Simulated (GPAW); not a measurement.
KF

Input file:

```
from ase.calculators.mixing import SumCalculator
from ase.dft.bandgap import bandgap
from ase.io import read, write
from ase.units import Bohr
from dftd4.ase import DFTD4
from gpaw import GPAW, setup_paths
from gpaw.elf import elf_from_dft_calculation

setup_paths.insert(0, '.')

atoms = read('KF.xyz')
atoms.set_initial_magnetic_moments([0.5, 0.0])

calc = GPAW(mode='fd',
            h=0.15,
            xc='PBE',
            kpts={'size': (7, 7, 7), 'gamma': True},
            occupations={'name': 'fermi-dirac', 'width': 0.05},
            nbands=16,
            convergence={'density': 1e-05, 'energy': 1e-05},
            maxiter=150,
            txt='gpaw.txt')
atoms.calc = SumCalculator([calc, DFTD4(method='pbe')])
energy = atoms.get_potential_energy()
forces = atoms.get_forces()
calc.write('gs.gpw')
write('result.traj', atoms)
print(f'Energy: {energy:.6f} eV')
print('Forces (eV/A):')
print(forces.round(4))
print('Moments:', calc.get_magnetic_moments().round(3))
print('Fermi level:', round(calc.get_fermi_level(), 4), 'eV')
print(f'Gap: {bandgap(calc)[0]:.4f} eV, direct: {bandgap(calc, direct=True)[0]:.4f} eV')

# fields on the real-space grid
write('density.cube', atoms, data=calc.get_pseudo_density() * Bohr**3)
write('potential.cube', atoms, data=calc.get_electrostatic_potential())
write('spin.cube', atoms, data=(calc.get_pseudo_density(spin=0) - calc.get_pseudo_density(spin=1)) * Bohr**3)
write('elf.cube', atoms, data=elf_from_dft_calculation(calc).data)

path = atoms.cell.bandpath('GXWKGLUWLK,UX', npoints=80, eps=1e-4)
bs_calc = calc.fixed_density(kpts=path, symmetry='off', nbands=27,
                             convergence={'bands': 'CBM+6.0', 'eigenstates': 1e-6}, txt='bands.txt')
bs = bs_calc.band_structure()
bs.write('bs.json')
print(f'Gap on the path: {bandgap(bs_calc)[0]:.4f} eV')
```

Launched as:

```sh
gpaw-setup -f PBE F K
OMP_NUM_THREADS=1 python run.py
```

Below, planes, directions and counts refer to the conventional cell (a = 5.48 Å, b = 5.48 Å, c = 5.48 Å, α = 90.00°, β = 90.00°, γ = 90.00°).

Space group Fm-3m; spin-polarised.

All numbers below come from GPAW Kohn-Sham DFT of a periodic cell, PBE with D4, PAW data sets made by gpaw-setup for the functional (GPAW).

> What can the converged valence pseudo-density tell about the bonding?

K–F (2.74 Å): the density is about 0.1 e/Å³ at the midpoint.

> Metal or insulator at this level of theory?

It is gapped, with a Kohn–Sham gap of 5.8 eV on the k-point mesh, an upper bound to the gap of this method.

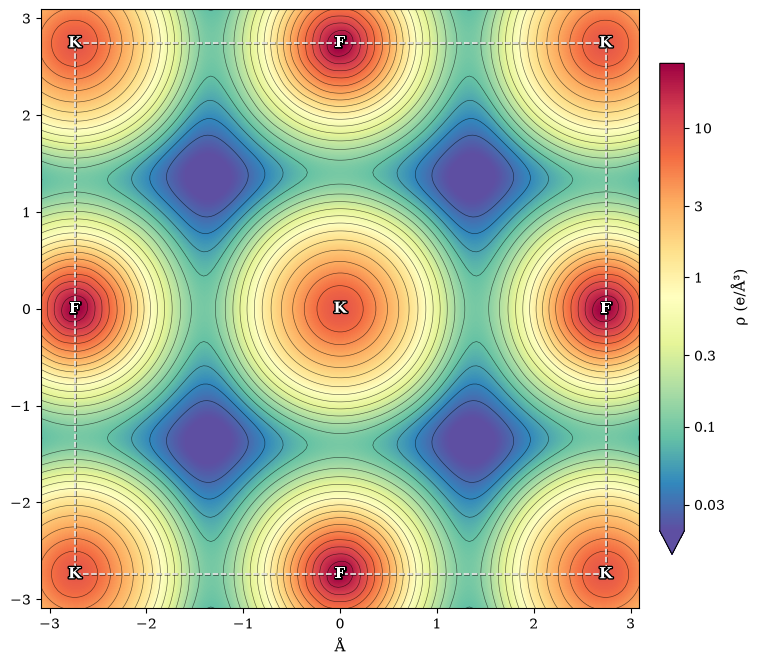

Computed valence pseudo-density on the (100) plane of the conventional cell. 

In a PAW calculation such maps are meaningful between the atoms, not at the nuclei.

Timing: the PBE+D4 band structure behind this (2 atoms in its input) took 4.4 min on one thread of Arm Neoverse V1. The host was shared, so the time is rough.
